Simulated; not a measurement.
# Predicting a coupling of CrSe2 from a short series in isotropic strain

How does one exchange coupling of CrSe2 follow strain? One row of the series is withheld as a test of the fit.

Program: an electronic-structure code. Level of theory: PBEsol with U = 3.5 eV on Cr d; plane-wave spin-polarised DFT, collinear, PAW, exchange couplings from one run's states; PAW set soft_1. Results are calculated unless marked as measured.

## Step 1: The structure

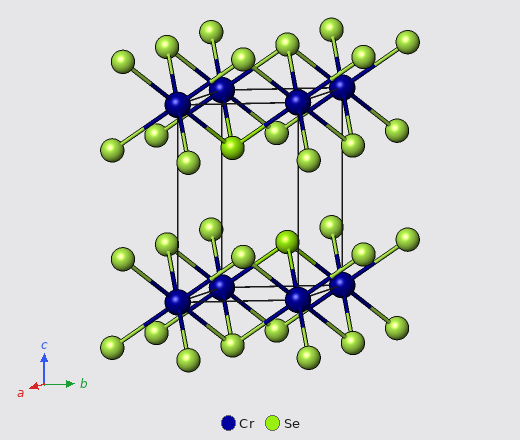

Start, viewed slightly off an axis; chromium blue, selenium green. Some periodic images of atoms are drawn too.

## Step 2: The reference run

input.yaml

```yaml
crystal:
  lattice:
    - [3.5280658036, 0.0, 0.0]
    - [-1.7640329018, 3.0553946121, 0.0]
    - [0.0, 0.0, 5.7730268628]
  atoms:
    - { symbol: Cr, position: [0.0, 0.0, 0.0], spin: 3.0 }
    - { symbol: Se, position: [0.66666667, 0.33333333, 0.75285101] }
    - { symbol: Se, position: [0.33333333, 0.66666667, 0.24714899] }
magnetization:
  spin_polarized: true
kpoints:
  mp_grid: { grid: [10, 10, 6] }
  band_path:
    path:
      - [0.0, 0.0, 0.0]
      - [0.5, 0.0, 0.0]
      - [0.3333333333, 0.3333333333, 0.0]
      - [0.0, 0.0, 0.0]
      - [0.0, 0.0, 0.5]
      - [0.5, 0.0, 0.5]
      - [0.3333333333, 0.3333333333, 0.5]
    npoints: 11
hamiltonian:
  xc: pbesol
  hubbard:
    sites: [{ species: Cr, l: d, u_eff: 3.5, starting_ns: occupation_matrices }]
    projectors: ortho-atomic
  pseudopotentials: { kind: paw, paw: { folder: soft_1 }, xc_functional: pbe }
scf:
  occupations: { method: fermi_dirac, width: 0.05 }
  lower_state_search: "off"
output:
  write_bands: true
  eigenstates:
    nscf_kmesh: { grid: [10, 10, 6] }
    top_band: c46
    exchange_couplings: { magnetic: [{ species: Cr }] }
checkpoint:
  read: ground.run
```

The run is started by

```console
> dft run input.yaml --threads 4 --pin off --max-ram 8192MiB --backend cpu --events-out ev --progress --plain --runs-dir out
```

Numbers of over 12 decimals in the logs are rounded to 6 here.

The log of the run:

```text
hamiltonian.hubbard.sites[].starting_ns: atoms 0 take their starting occupation matrices from occupation_matrices, whose run converged
Engine: dft, aarch64-unknown-linux-gnu
Pseudopotentials: kind: paw
Pseudopotential: Cr, paw, valence charge 14, recommended cutoff 420 eV (normal), soft_1/Cr.paw
Pseudopotential: Se, paw, valence charge 16, recommended cutoff 420 eV (normal), soft_1/Se.paw
[...]
k-point 0 ↑: bands = [... 19 lower, 6.9261, 6.9261, 7.3565, 10.0176, 10.0176, 10.1361, 11.8834, 11.8834, ... 3 higher]
  k-point 1 ↑: bands = [... 19 lower, 6.9244, 6.9244, 7.3361, 9.6551, 9.9578, 9.9578, 11.9684, 11.9684, ... 3 higher]
  k-point 2 ↑: bands = [... 19 lower, 6.9211, 6.9211, 7.2532, 8.7783, 9.8490, 9.8490, 12.1301, 12.1301, ... 3 higher]
  k-point 71 ↓: bands = [... 19 lower, 6.2382, 7.8918, 7.9073, 12.7749, 12.9251, 13.1375, 13.3587, 13.6672, ... 3 higher]
Occupation matrices written to <dir>
[key lines of the parts left out:]
SCF converged after 2 iterations
Magnetization: 2.5362 μB (24.2681 up, 21.7319 down)
Free energy (F): -14196.479565 eV
Fermi energy:    8.924653 eV
```

The job ended after 2.4 min (4 threads of Arm Neoverse V2, shared host; peak memory 1.7 GiB).

The state is ferromagnetic, the couplings are taken by the formula for constrained moments, and E = −Σ J_ij e_i·e_j over ordered pairs of unit vectors. The series follows the Cr–Cr pairs at 3.53 Å that are the strongest in this run. The other runs scale the cell and the atoms with it by 1 + ε, without relaxing, and converge the same order anew.

## Step 3: The series

| strain ε (%) | J (meV) | mean-field temperature (K) | largest moment (μB) | cheapest rotation on the mesh | gap |
| --- | --- | --- | --- | --- | --- |
| -4 | 6.252 | 556 | 2.71 | not negative | none |
| -2 | 7.502 | 539 | 2.84 | not negative | none |
| -1 | ? | ? | ? | ? | ? |
| 0 | 8.749 | 526 | 2.96 | not negative | none |
| +1 | 9.369 | 536 | 3.03 | negative | none |
| +2 | 9.987 | 568 | 3.09 | negative | none |
| +4 | 11.2 | 636 | 3.21 | negative | none |

The cheapest rotation is the lowest energy of a small turn of the moments; a negative one marks a state that is not the lowest by its couplings. Wanted: J at strain ε = -1 %.

## Step 4: The fit

J is a net of several terms, and no law is assured; as a first guess try a power of the distance, |J| ∝ d^(−n), a straight line of ln|J| against ln(1 + ε): ln|J| = a + b ln(1 + ε), with n = −b.

| x = ln(1 + ε) | y = ln\|J\| | x − x̄ | y − ȳ | fit |
| --- | --- | --- | --- | --- |
| -0.04082 | 1.833 | -0.0421 | -0.329 | 1.854 |
| -0.02020 | 2.015 | -0.0215 | -0.147 | 2.005 |
| 0 | 2.169 | -0.00132 | 0.00700 | 2.152 |
| 0.009950 | 2.237 | 0.00863 | 0.0755 | 2.225 |
| 0.01980 | 2.301 | 0.0185 | 0.139 | 2.297 |
| 0.03922 | 2.416 | 0.0379 | 0.254 | 2.438 |

With x̄ = 0.001325 and ȳ = 2.162, least squares gives b = Σ(x − x̄)(y − ȳ)/Σ(x − x̄)² = 7.297 and a = ȳ − b x̄ = 2.152. At x = -0.01005 the line gives y = 2.079, so J = 8.00 meV.

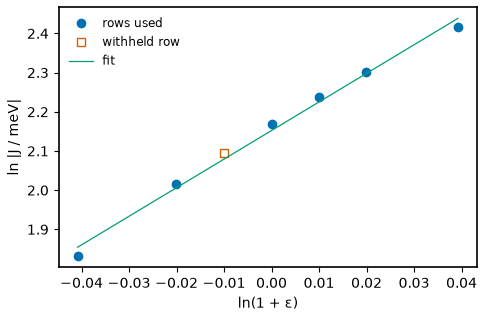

The straight-line fit, with the withheld run beside it.

## Step 5: Outcome

- J predicted by the fit: 8.00 meV
- J of the withheld run: 8.12 meV
- mean-field temperature of the withheld run: 531 K
- largest moment of the withheld run: 2.90 μB
- its cheapest rotation and gap: not negative, none

In words: The fit predicts 8.00 meV, and the withheld run gave 8.12 meV: a miss of 1.6 %. The line holds the rows used within 3 % of J. The mean exponent is n = -7.3; between neighbouring rows it runs from -8.8 to -5.9. This coupling grows as the lattice expands, against what falling overlap alone would give. In 3 of the 7 runs the program gave no Tyablikov temperature (state not lowest). Where the cheapest rotation is negative the state is not the lowest by its own couplings, or nearly so, and the mean-field temperature can be that of another order; the fit is made on J alone.

What this leaves open: Computed site moments are counted inside spheres whose size follows the cell. Atoms were strained with the cell and not relaxed. Temperatures are mean-field values for classical spins, which lie above the model's own transition. Against total energies, these couplings put the other orders at 5.4 meV («antiferro q=(0,0,1/2) +−», self-consistent 9.1), 81 meV («antiferro q=(0,1/2,0) +−», self-consistent 88) and 90 meV («antiferro q=(0,1/2,1/2) +−», self-consistent 90) a magnetic atom above «ferro +» (free energies at a smearing of 0.05 eV; pairs out to 11.0 Å, the last 1 Å of which moves the sums by up to 0.16 meV; q in fractions of the reciprocal vectors of the smallest cell). The cell is a computed entry of a database, at its computed volume; whether it is the phase that this substance takes at low temperature was not checked, so the results belong to this structure alone. The program's own search for lower states was off in the run that this rests on. This state has no gap, for one spin at least. Whether the real crystal is a metal was not checked: correlation or a distortion that this level or cell lacks can open a gap in such compounds, and a U can create order in a metal.

[Logs and program files are shortened in this print: banners, set-up blocks, solver, clock and traceback lines can be left out without a mark of their own.]

[Logs are printed without paths, hosts, clocks, repeated set-up lines and the standing remarks that a program may print on its own settings, such as how far it seeks lower states.]

[Hosts, paths, dates, database ids (printed as entryN), source tags and the programs' standing remarks are cut or masked in the printed files.]

[Where a cell is said to come from a database of computed structures, the database is the Materials Project.]
